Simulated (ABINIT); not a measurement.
Two runs on SrTiO3 (Tausonite).

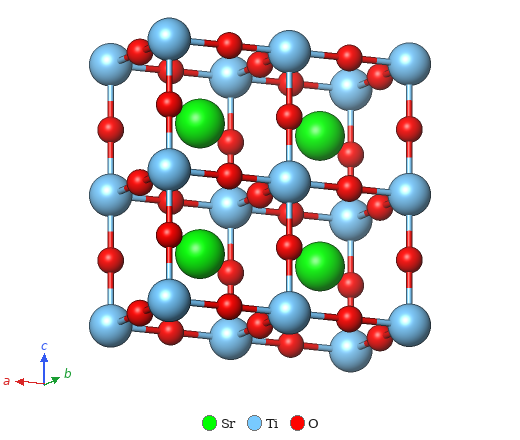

The structure (strontium green, titanium blue, oxygen red). 2×1×2 cells are drawn. Some periodic images of atoms are drawn too.

Symmetry: Pm-3m, No. 221, cubic system. Conventional cell: a = 3.905 Å, b = 3.905 Å, c = 3.905 Å, α = 90.00°, β = 90.00°, γ = 90.00°. Nearest to Sr lie 12 O at 2.76 Å. Nearest to Ti lie 6 O at 1.95 Å. Nearest to O lie 2 Ti at 1.95 Å and 4 Sr at 2.76 Å. Farther neighbours and most contacts between anions are not listed.

```xyz
5
Lattice="3.9053 0.0000 0.0000 0.0000 3.9053 0.0000 0.0000 0.0000 3.9053" Properties=species:S:1:pos:R:3 pbc="T T T"
Sr    1.9526    1.9526    1.9526
Ti    0.0000    0.0000    0.0000
O     1.9526    0.0000    0.0000
O     0.0000    1.9526    0.0000
O     0.0000    0.0000    1.9526
```

The cell and positions come from the Crystallography Open Database and are kept as given unless a step says otherwise.

The first (ABINIT, G0W0 on PBE, norm-conserving files, 4×4×4 mesh, 147 bands, screening to 130.6 eV, Godby-Needs plasmon pole) moved the gap on the mesh from 1.91 eV to 3.47 eV.

What gap does the second give (ABINIT, G0W0 on PBE, norm-conserving files, 4×4×4 mesh, 147 bands, screening to 130.6 eV, contour deformation)?

3.48 eV, that is +0.003 eV from the first. These two treatments agree here; that need not hold for other pole counts or grids.

The 4×4×4 mesh is coarse for this cell, which bears on the long-range parts of exchange and screening.

This is the ideal cubic cell; many perovskites, halides above all, are cubic only on average, and local tilts or off-centring can widen the gap.

Wall times in the study that this comes from, which may hold more runs than are used here (ABINIT, PBE, SrTiO3, 5 atoms, cutoff 38 Ha), all on 4 MPI ranks of Arm Neoverse N1, shared host:

| run | k-mesh | bands | screening cutoff | frequencies | wall time |
| --- | --- | --- | --- | --- | --- |
| SCF | 6×6×6 | – | – | – | 59 s |
| states at fixed density | 4×4×4 | 155 | – | – | 4.8 min |
| screening | 4×4×4 | 147 | 4.8 Ha | plasmon pole | 2.9 min |
| G0W0 self-energy | 4×4×4 | 147 | 4.8 Ha | plasmon pole | 11 min |
| screening | 4×4×4 | 147 | 4.8 Ha | – | 4.7 min |
| G0W0 self-energy | 4×4×4 | 147 | 4.8 Ha | contour deformation | 7.5 min |

Each time is that of one step. Some steps read the files of earlier runs, which need not all be listed here.

[Paths, hosts, dates, memory and timing lines, banners, echoed tables and standing remarks are left out of the program output.]

[Logs are printed without paths, hosts, clocks, repeated set-up lines and the standing remarks that a program may print on its own settings, such as how far it seeks lower states.]

[Runs of the session that timed out or met a known fault of the program may be left out.]

[Hosts, paths, dates, database ids (printed as entryN), source tags and the programs' standing remarks are cut or masked in the printed files.]

[G0W0 gaps are taken among the corrected bands and points alone; a level outside them can change the order at an edge.]

[Where the unnamed code stands beside ABINIT at settings called matched, ABINIT's density can come from a denser mesh and the files from another edition; pairs whose starting gaps differed by over 0.03 eV were left out, so agreement reads better than it is.]
